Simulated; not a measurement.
# CdH2S2 (model structure) sheet: optical absorption, part 2 of 2

A sheet has no bulk dielectric constant, so the results for CdH2S2 (model structure) are given per area. The structure is a model built here, which may or may not match a known phase.

DFT, PBE, plane-wave PAW, default files, scalar-relativistic, independent-particle optical response without local fields.

So far: The structure; Relaxation.

### 3. Ground state and bands

The self-consistent density comes first; it also tells whether there is a gap, which decides the occupations and the need for a Drude term.

This step: DFT, PBE, plane-wave PAW, default files, scalar-relativistic, ground state.

The cell differs from the one that the last finished run ended in (c 33.753 → 20.210 Å).

File input.yaml:

```yaml
crystal:
  lattice:
    - [4.1725035317, -0.1055021057, 0.0]
    - [2.0503669983, 3.6355070607, 0.0]
    - [0.0, 0.0, 20.21]
  atoms:
    - { symbol: Cd, position: [0.3546367692, 0.2910001828, 0.5] }
    - { symbol: S, position: [0.0237698573, -0.0436843602, 0.562113188] }
    - { symbol: S, position: [0.6893213122, 0.6218670947, 0.437886812] }
    - { symbol: H, position: [0.04145209, 0.9658271006, 0.6289058883] }
    - { symbol: H, position: [0.6798098514, 0.604184862, 0.3710941117] }
kpoints:
  mp_grid: { grid: [7, 7, 1] }
  band_path:
    path:
      - [0.0, 0.0, 0.0]
      - [0.34035164, -0.34035164, 0.0]
      - [0.65964836, 0.34035164, 0.0]
      - [0.5, 0.5, 0.0]
      - [0.0, 0.0, 0.0]
    npoints: 15
scf:
  occupations: { method: fermi_dirac, width: 0.05 }
  n_extra_bands: 9
hamiltonian:
  xc: pbe
  pseudopotentials: { kind: paw }
output:
  forces: true
  stress: true
  populations: true
  write_bands: true
  write_density: true
  write_potential: true
  elf: true
  volumetric_format: npy
```

On the command line:

```
$ dft run input.yaml --threads 4 --pin off --max-ram 8192MiB --backend cpu --events-out ev --progress --plain --runs-dir out
```

Numbers of over 12 decimals in the logs are rounded to 6 here.

Output:

```text
[...]
Crystal: 5 atoms, lattice volume = 310.941 Å³
Basis set: ecut = 420 eV, 6011 PW (Γ), exchange–correlation on 60×60×288 points (8 copies of the dense FFT grid, shifted against one another)
Bands: 26, of which v1, the nominal top of the filled ones, is band 17 counted from 1 (16 counted from 0)
Symmetry: 2 space group operations
[...]
k-points: 16 of 49 (time reversal used)
[...]
SCF iter   1: F=—  HF=-10091.614014 eV  |F-HF|=—  |Δ(HF+E_count)|=         —  Δρ=1.07e-3  dr2=1.56e-2  ethr=1.77e-3  ⟨swp⟩=9.4  Hψ=2686  notcnv=0  defer=10
[...]
SCF iter   7: F=-10091.614420 eV  HF=-10091.614420 eV  |F-HF|=8.90e-9  |Δ(HF+E_count)|=   8.64e-8  Δρ=2.56e-6  dr2=3.21e-8  ethr=2.94e-10  ⟨swp⟩=14.2  Hψ=3150  notcnv=0
SCF 1 converged in 7 iterations: F = -10091.614420 eV  dr2 = 3.21e-8
[...]
NSCF: frozen V_eff on 61 k-points
WARN: The output density's exchange-correlation potential varies sharply where the density is thin. Do not read a vacuum level from v_tot or v_xc, or from such a field of the output density. On a cell that repeats whose density bears no net charge and no dipole along the vacuum's axis use v_es (v_loc + v_h of the components); under efield.dipole_correction with no amplitude use v_es + v_field, which holds any externa [...]
SCF converged after 7 iterations
Free energy (F): -10091.614420 eV
[...]
Internal energy: -10091.614420 eV  (E = F + TS)
E sigma→0 (E₀):  -10091.614420 eV
Fermi energy:    -1.060460 eV
[...]
--- Forces (eV/Å), atoms counted from 1 ---
  atom   1  Cd     0.00321168    -0.00566172     0.00000000
  atom   2  S     -0.00898031    -0.00333295    -0.00157100
  atom   3  S      0.00746858     0.00599790     0.00157100
  atom   4  H      0.00221254     0.00323540    -0.00065837
  atom   5  H     -0.00391229    -0.00023899     0.00065837
  max |Σ_I F_I| component: 3.43e-7 eV/Å
--- Stress (GPa, compression-positive) ---
        0.007139       0.006983      -0.002427
        0.006983      -0.001210      -0.001377
       -0.002427      -0.001377      -0.004004
  P = ⅓ Tr σ = 0.0006 GPa (0.006 kbar)
--- Band table (eV; the first three rows and the last of 16) ---
  k-point 0: bands = [... 13 lower, -2.8875, -2.8656, -2.5904, -2.5204, 0.0246, 1.3975, 1.8341, 2.1713, ... 5 higher]
  k-point 1: bands = [... 13 lower, -3.7156, -3.1919, -2.8323, -2.3803, 0.6175, 1.9334, 1.9815, 2.2440, ... 5 higher]
  k-point 2: bands = [... 13 lower, -4.7506, -3.6606, -3.5262, -2.2744, 1.3337, 1.9613, 2.4007, 3.1858, ... 5 higher]
  k-point 15: bands = [... 13 lower, -5.4030, -4.2002, -3.8525, -2.6949, 1.4402, 2.6434, 2.8580, 4.3093, ... 5 higher]
--- Löwdin populations: 5 sites ---
  site symbol       q [e]
     0     Cd     18.7203
     1      S      6.6310
     2      S      6.6310
     3      H      0.8497
     4      H      0.8497
  spilling = 0.009362 (of n_electrons = 34.000000)
```

Wall time 2.7 s (4 threads of AMD EPYC 9R45, shared host); peak memory 0.76 GiB.

Numbers from this step:

```
free energy                  : -10091.6144 eV
Fermi energy                 : -1.060 eV
gap by band count            : 2.265 eV
electrons                    : 34
symmetry operations          : 2
gap on the k-mesh            : 2.265 eV
gap on the path              : 2.272 eV
least direct gap on the path : 2.545 eV
```

There is a gap, 2.27 eV on the path, so no carriers' term is needed. The cell is left with forces up to 0.01 eV/Å after its relaxation.

Electronic bands along the path, in eV, zero at the Fermi level; v1 is the highest filled band, c1 the lowest empty one:

| point | v4 | v3 | v2 | v1 | c1 | c2 | c3 | c4 |
| --- | --- | --- | --- | --- | --- | --- | --- | --- |
| Γ | -1.83 | -1.80 | -1.53 | -1.46 | 1.08 | 2.46 | 2.90 | 3.23 |
| X | -4.98 | -2.75 | -2.45 | -2.38 | 3.06 | 3.87 | 4.07 | 5.63 |
| A1 | -4.98 | -2.75 | -2.45 | -2.38 | 3.06 | 3.87 | 4.07 | 5.63 |
| Y | -3.83 | -3.25 | -3.12 | -1.30 | 2.18 | 3.45 | 3.89 | 5.17 |
| Γ | -1.83 | -1.80 | -1.53 | -1.46 | 1.08 | 2.46 | 2.90 | 3.23 |

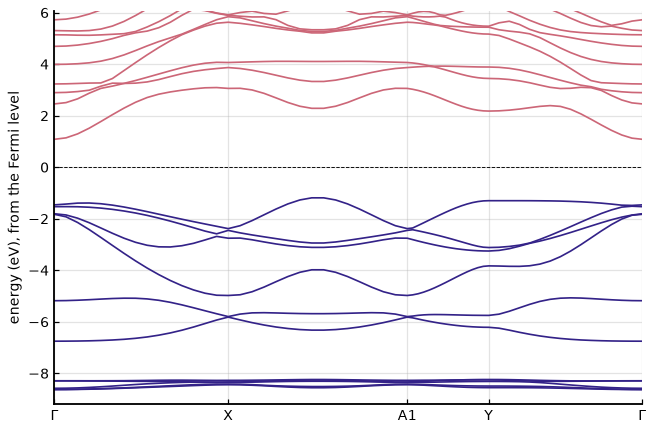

Electronic bands along the path; lines of filled and empty bands in two colours.

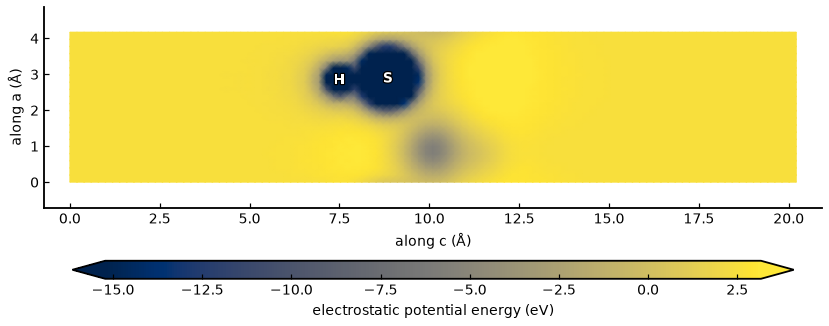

Electrostatic potential energy in the ca plane at fractional y = 0.604, with atoms of S and H within 0.2 Å of it. With pseudopotentials it is smooth inside the atoms' cores, unlike the true potential.

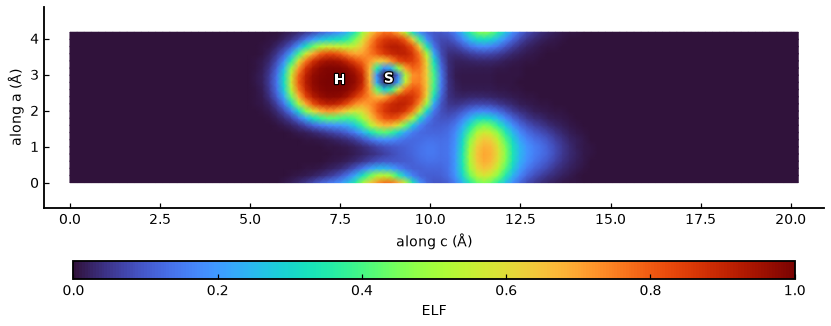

ELF in the ca plane at fractional y = 0.604, with atoms of S and H within 0.2 Å of it. It is the smooth field of the valence electrons, not physical close to the nuclei.

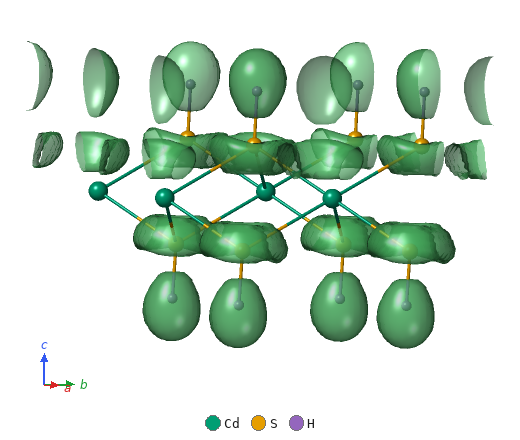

Surface of ELF = 0.85. 2×2×1 cells are drawn.

### 4. Spectrum

With the density converged, the vertical transitions are summed over the zone.

This step: DFT, PBE, plane-wave PAW, default files, scalar-relativistic, independent-particle optical response without local fields.

input.yaml, the sections that differ from step 3:

```yaml
kpoints:
  mp_grid: { grid: [7, 7, 1] }
scf:
  occupations: { method: fixed }
output:
  optics:
    e_range: [0, 12]
    de: 0.05
    sigma: 0.1
    nscf_kmesh: { grid: [10, 10, 1] }
    bands: { spectra_wanted_up_to: 12 }
# crystal, hamiltonian: as in step 3
```

Output:

```text
[...]
Crystal: 5 atoms, lattice volume = 310.941 Å³
Basis set: ecut = 420 eV, 6011 PW (Γ)
Bands: 22, of which v1, the nominal top of the filled ones, is band 17 counted from 1 (16 counted from 0)
Symmetry: 2 space group operations
[...]
k-points: 16 of 49 (time reversal used)
[...]
SCF iter   1: F=—  HF=-10091.614963 eV  |F-HF|=—  |Δ(HF+E_count)|=         —  Δρ=1.01e-3  dr2=1.54e-2  ethr=1.77e-3  ⟨swp⟩=5.1  Hψ=1596  notcnv=0  defer=36
[...]
SCF iter  10: F=-10091.614498 eV  HF=-10091.614498 eV  |F-HF|=1.09e-11  |Δ(HF+E_count)|=  2.22e-10  Δρ=2.49e-8  dr2=1.55e-12  ethr=1.00e-12  ⟨swp⟩=11.7  Hψ=1750  notcnv=0
SCF 1 converged in 10 iterations: F = -10091.614498 eV  dr2 = 1.55e-12
[...]
output.optics: what the bands over the 59 summed would add to eps1, eps2 and the energy-loss function is held between a lower and an upper bound (8 Lanczos steps). eps1, eps2 and their loss function (loss_summed_bands) are given on every row as the summed bands alone make them. Along an axis, on a row where the two bounds hold the loss function to about 1 % of the greater of itself and 0.5 % of |1/eps|, its cell (loss_completed) is given, with the completed eps1 and eps2 that it is formed of (a cell that is left empty reads nan in the table and null in the record). The two bounds hold it so along every axis on all 241 rows up to 12.000 eV. [rest of the remark cut]
SCF converged after 10 iterations
Free energy (F): -10091.614498 eV
[...]
Internal energy: -10091.614498 eV  (E = F + TS)
E sigma→0 (E₀):  -10091.614498 eV
Fermi energy:    -2.240411 eV
[...]
--- Band table (eV; the first three rows and the last of 16) ---
  k-point 0: bands = [... 13 lower, -2.8877, -2.8658, -2.5906, -2.5206, 0.0245, 1.3973, 1.8343, 2.1681, ... 1 higher]
  k-point 1: bands = [... 13 lower, -3.7157, -3.1920, -2.8325, -2.3805, 0.6174, 1.9332, 1.9816, 2.2426, ... 1 higher]
  k-point 2: bands = [... 13 lower, -4.7508, -3.6608, -3.5264, -2.2746, 1.3336, 1.9613, 2.4009, 3.1841, ... 1 higher]
  k-point 15: bands = [... 13 lower, -5.4031, -4.2004, -3.8527, -2.6950, 1.4400, 2.6435, 2.8580, 4.3090, ... 1 higher]
```

It took 15 s on 4 threads; peak memory 1.3 GiB; 56 s of CPU time.

Numbers from this step:

```
static polarisability along x                         : 1.937 Å
onset (0.5 % absorbance, or the direct gap if higher) : 2.684 eV
strongest absorbance peak                             : 5.229 eV
peak absorbance                                       : 16.64 %
least direct gap on the mesh                          : 2.545 eV
bands summed                                          : 59
spectra valid up to                                   : 16.65 eV
program's estimate of the k-sum error in Im epsilon   : 0.15 %
electrons in the f-sum                                : 15.20
```

The absorbance of the free sheet has structure finer than the step of the table below, so its rows give means over 0.5 eV, whole bins alone (the curve runs from 0 to 12 eV). Peaks (eV: height): E ∥ x 5.25: 16.5, 6.85: 10.5, 11.80: 7.98; E ∥ y 5.25: 16.3, 6.85: 10.6, 11.55: 8.13.

The absorbance of the free sheet by photon energy; means over each step:

| photon energy (eV) | E ∥ x (%) | E ∥ y (%) |
| --- | --- | --- |
| 2.0 | 0 | 0 |
| 2.5 | 0.169 | 0.227 |
| 3.0 | 2.11 | 2.12 |
| 3.5 | 2.37 | 2.38 |
| 4.0 | 3.94 | 3.64 |
| 4.5 | 7.55 | 7.55 |
| 5.0 | 10.4 | 10.5 |
| 5.5 | 10.5 | 10.1 |
| 6.0 | 5.86 | 5.67 |
| 6.5 | 8.13 | 8.56 |
| 7.0 | 9.35 | 9.56 |
| 7.5 | 7.78 | 8.06 |
| 8.0 | 8.45 | 8.12 |
| 8.5 | 8.19 | 8.03 |
| 9.0 | 8.13 | 7.91 |
| 9.5 | 6.83 | 6.79 |
| 10.0 | 6.35 | 6.33 |
| 10.5 | 5.38 | 5.56 |
| 11.0 | 4.87 | 4.97 |
| 11.5 | 6.93 | 7.15 |

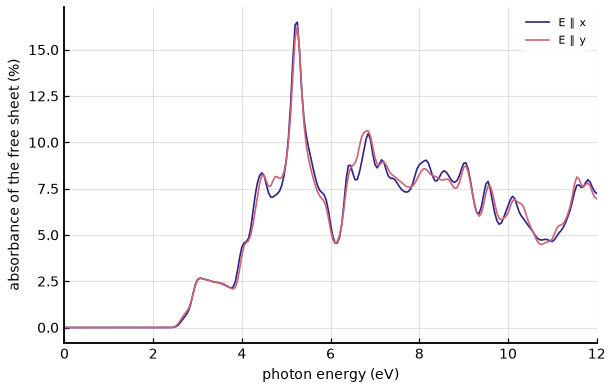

Absorbance of the free sheet, plotted against photon energy.

The Im polarisability per area has structure finer than the step of the table below, so its rows give means over 0.5 eV, whole bins alone (the curve runs from 0 to 12 eV). Peaks (eV: height): E ∥ x 5.25: 5.96, 6.85: 2.70; E ∥ y 5.25: 5.86, 6.80: 2.75.

The Im polarisability per area by photon energy; means over each step:

| photon energy (eV) | E ∥ x (Å) | E ∥ y (Å) |
| --- | --- | --- |
| 2.0 | 0 | 0 |
| 2.5 | 0.100 | 0.135 |
| 3.0 | 1.12 | 1.12 |
| 3.5 | 1.10 | 1.10 |
| 4.0 | 1.60 | 1.48 |
| 4.5 | 2.86 | 2.86 |
| 5.0 | 3.71 | 3.71 |
| 5.5 | 3.41 | 3.29 |
| 6.0 | 1.64 | 1.59 |
| 6.5 | 2.14 | 2.27 |
| 7.0 | 2.32 | 2.38 |
| 7.5 | 1.77 | 1.84 |
| 8.0 | 1.82 | 1.74 |
| 8.5 | 1.65 | 1.62 |
| 9.0 | 1.55 | 1.50 |
| 9.5 | 1.22 | 1.21 |
| 10.0 | 1.07 | 1.06 |
| 10.5 | 0.853 | 0.885 |
| 11.0 | 0.731 | 0.747 |
| 11.5 | 1.02 | 1.05 |

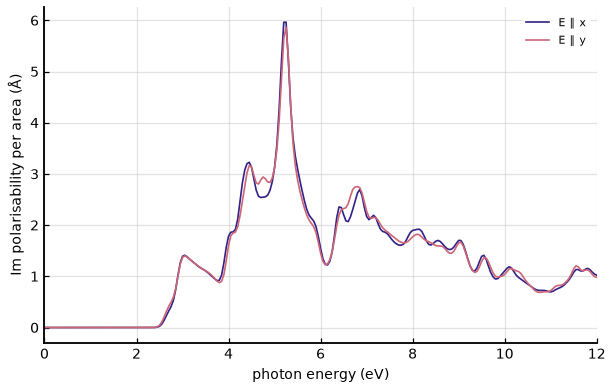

Im polarisability per area, plotted against photon energy.

Table of Re polarisability per area by photon energy:

| photon energy (eV) | E ∥ x (Å) | E ∥ y (Å) |
| --- | --- | --- |
| 0 | 1.94 | 1.93 |
| 1 | 2.01 | 2.00 |
| 2 | 2.32 | 2.31 |
| 3 | 3.08 | 3.04 |
| 4 | 3.38 | 3.47 |
| 5 | 2.99 | 2.68 |
| 6 | -0.304 | -0.143 |
| 7 | -0.201 | -0.294 |
| 8 | -0.0701 | -0.126 |
| 9 | -0.479 | -0.426 |
| 10 | -0.411 | -0.403 |
| 11 | -0.297 | -0.230 |
| 12 | -0.509 | -0.487 |

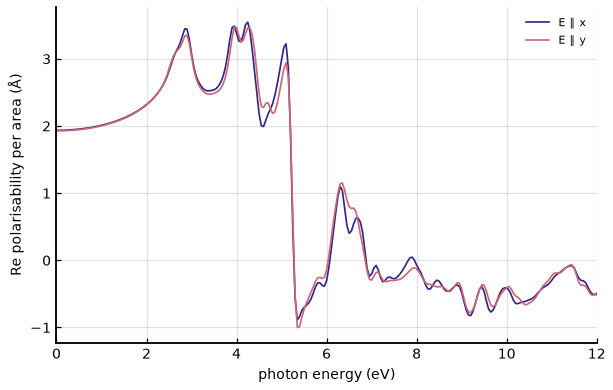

Re polarisability per area, plotted against photon energy.

### 5. Static response with local fields

Perturbation theory gives the static response with local fields and the functional's kernel, and it needs no empty bands.

This step: DFT, PBE, plane-wave PAW, default files, scalar-relativistic, static field response by perturbation theory with local fields.

input.yaml, as its differences from that of step 4:

```diff
@@ -11,2 +11,3 @@
     - { symbol: H, position: [0.6798098514, 0.604184862, 0.3710941117] }
+  periodic: [true, true, false]
 kpoints:
@@ -18,8 +19,2 @@
   pseudopotentials: { kind: paw }
-output:
-  optics:
-    e_range: [0, 12]
-    de: 0.05
-    sigma: 0.1
-    nscf_kmesh: { grid: [10, 10, 1] }
-    bands: { spectra_wanted_up_to: 12 }
+dielectric: {}
```

Output:

```text
[...]
Warning: crystal.symmetry: narrowed to the stabiliser of the run's FFT grids — unitary ops 2 → 1. A dielectric: run reduces its k-points by its symmetry operations and, unless it solves one direction alone, fills in the field directions that it does not solve by them, which is exact only for operations that map its FFT grids onto themselves: under any other, a row that it fills in would bear another direction's share of the grids' error, or an atom's Born charges a like atom's. Excluded: 1 operation. The run can therefore solve more perturbations, solve them on more k-points, or both, and cost more. [rest of the remark cut]
[...]
Crystal: 5 atoms, lattice volume = 526.503 Å³
Basis set: ecut = 420 eV, 10151 PW (Γ), exchange–correlation on 60×60×480 points (8 copies of the dense FFT grid, shifted against one another)
Bands: 22, of which v1, the nominal top of the filled ones, is band 17 counted from 1 (16 counted from 0)
Symmetry: 2 space group operations
k-points: 25 of 49 (irreducible under 1 space group operation, time reversal used)
[...]
SCF iter   1: F=—  HF=-10091.614437 eV  |F-HF|=—  |Δ(HF+E_count)|=         —  Δρ=8.04e-4  dr2=1.52e-2  ethr=1.77e-3  ⟨swp⟩=6.6  Hψ=2738  notcnv=0  defer=69
[...]
SCF iter  10: F=-10091.614403 eV  HF=-10091.614403 eV  |F-HF|=8.55e-11  |Δ(HF+E_count)|=  8.59e-10  Δρ=3.74e-8  dr2=5.81e-12  ethr=1.00e-12  ⟨swp⟩=19.6  Hψ=3502  notcnv=0
SCF 1 converged in 10 iterations: F = -10091.614403 eV  dr2 = 5.81e-12
[...]
DFPT response loops at Γ: preconditioner auto → none (the input reference at scf.mixing.eps_inf says where Resta's filter doesn't serve); β = 0.50; Broyden in place of MSR1
── the response to a field inside a basis, on 8×8×1 k-points: an SCF that follows is theirs, and a resumed run solves both again ──
Bands: 18, of which v1, the nominal top of the filled ones, is band 17 counted from 1 (16 counted from 0)
k-points: 32 of 64 (irreducible under 1 space group operation, time reversal used)
[...]
Eigensolver: Dense (32 Hₖ)
SCF iter   1: F=—  HF=-10091.608548 eV  |F-HF|=—  |Δ(HF+E_count)|=         —  Δρ=7.93e-5  dr2=6.28e-6  ethr=1.00e-1
[...]
SCF iter   4: F=-10091.608556 eV  HF=-10091.608556 eV  |F-HF|=2.07e-9  |Δ(HF+E_count)|=   7.86e-8  Δρ=1.10e-6  dr2=4.17e-9  ethr=8.87e-10
SCF 1 converged in 4 iterations: F = -10091.608556 eV  dr2 = 4.17e-9
[...]
SCF converged after 10 iterations
Free energy (F): -10091.614403 eV
[...]
Internal energy: -10091.614403 eV  (E = F + TS)
E sigma→0 (E₀):  -10091.614403 eV
Fermi energy:    -4.796378 eV
[...]
--- Band table (eV; the first three rows and the last of 25) ---
  k-point 0: bands = [... 13 lower, -5.4437, -5.4218, -5.1465, -5.0765, -2.5315, -1.1588 (-1.1588°), -0.7323 (-0.7324°), -0.3621, ... 1 higher]
  k-point 1: bands = [... 13 lower, -6.2717, -5.7480, -5.3884, -4.9365, -1.9385, -0.6247 (-0.6248°), -0.5800 (-0.5800°), -0.3023, ... 1 higher]
  k-point 2: bands = [... 13 lower, -7.3068, -6.2167, -6.0824, -4.8306, -1.2224, -0.5946 (-0.5946°), -0.1578 (-0.1578°), 0.6368, ... 1 higher]
  k-point 24: bands = [... 13 lower, -7.9876, -6.6136, -6.4153, -5.1652, -0.9867, -0.0822, 0.4937, 1.7438, ... 1 higher]
  ° read free of the cell's end (the report's vacuum.weakly_bound_levels)
--- Dielectric response (ions clamped): 3 representative field directions + reference, inside a basis on a mesh of 64 k-points (Σ response iterations 18) ---
  ε∞ (high-frequency dielectric tensor):
        1.666906     0.001851    -0.001493
        0.001851     1.664693    -0.000847
       -0.001493    -0.000847     1.133544
  α∞ (the layer's polarisability for a field applied outside it; Å, Gaussian; ε∞ is over the cell's 34.221 Å):
        1.816119     0.005042    -0.004067
        0.005042     1.810091    -0.002307
       -0.004067    -0.002307     0.363668
  Born effective charges Z* (e; rows j = field, columns β = displacement):
    site 0:
         2.77234   -0.02210    0.02934
        -0.02210    2.79876    0.01665
        -0.00776   -0.00440    0.42283
    site 1:
        -1.25765    0.00028   -0.00482
         0.00015   -1.26256    0.00075
         0.01249    0.00388   -0.20290
    site 2:
        -1.26108    0.00220   -0.00183
         0.00233   -1.25913   -0.00452
         0.00974    0.00873   -0.20290
    site 3:
        -0.12755    0.01034   -0.01279
         0.01016   -0.13779   -0.00390
        -0.00809   -0.00259   -0.00852
    site 4:
        -0.12607    0.00927   -0.00991
         0.00946   -0.13928   -0.00898
        -0.00637   -0.00561   -0.00852
  Z* charge neutrality: 4.255e-3 e pre-enforcement
  solved inside a basis spanned on kpoints, on 8×8×1 k-points, its susceptibility summed on 12×12×1: ε∞ is read to err by 3.1e-3, Z* by 2.2e-2 e (field_mesh: kpoints solves on kpoints); Z* is corrected for what the basis lacks
```

Wall time 27 s (4 threads); peak memory 2 GiB; 1.7 min of CPU time.

This step gave:

* static polarisability along x: 1.816 Å

Polarisability per area with local fields (Å):

```
1.82 0.01 0.00
0.01 1.81 0.00
0.00 0.00 0.36
```

Diagonal elements. Born, by row:

| atom | Z*xx (e) | Z*yy (e) | Z*zz (e) |
| --- | --- | --- | --- |
| Cd1 | 2.772 | 2.799 | 0.423 |
| S2 | -1.258 | -1.263 | -0.203 |
| S3 | -1.261 | -1.259 | -0.203 |
| H4 | -0.128 | -0.138 | -0.009 |
| H5 | -0.126 | -0.139 | -0.009 |

The principal values of the polarisability per area with local fields are 0.36, 1.81 and 1.82 Å.

### 6. Results

```yaml
gap_on_the_path: 2.27 eV
least_direct_gap_on_the_path: 2.54 eV
static_polarisability_along_x: 1.94 Å
onset_0p5_absorbance_or_the_direct_gap_if_higher: 2.68 eV
strongest_absorbance_peak: 5.23 eV
peak_absorbance: 16.6 %
static_polarisability_along_x_static_response_with_local_fields: 1.82 Å
```

In words: At this level (PBE, independent particles) the CdH2S2 sheet has a static in-plane polarisability of 1.94 Å (1.82 Å with local fields) and absorbs 0.0 % of green light at normal incidence (E ∥ x). The gap is indirect (2.27 eV), so absorption without phonons can begin only at the direct gap of 2.54 eV. In the base run the highest peak of the absorbance is 16.6 % of normally incident light, at 5.23 eV (E ∥ x, up to 12 eV). With local fields and the functional's kernel the static response is 1.82 against 1.94 for independent particles (-6 %). In the base spectrum excitons and phonon-assisted transitions are missing, and so are local fields; PBE gaps are as a rule too small, which pulls the onset down and the polarisability up. In the base run ε includes the program's bounded estimate of what the bands above those summed add. In the base run the cell is 20.2 Å high, and the in-plane polarisability is (ε − 1) times that height over 4π; a run in another cell uses its own height.

[Logs are printed without paths, hosts, clocks, repeated set-up lines and the standing remarks that a program may print on its own settings, such as how far it seeks lower states.]

[Hosts, paths, dates, database ids (printed as entryN), source tags and the programs' standing remarks are cut or masked in the printed files.]
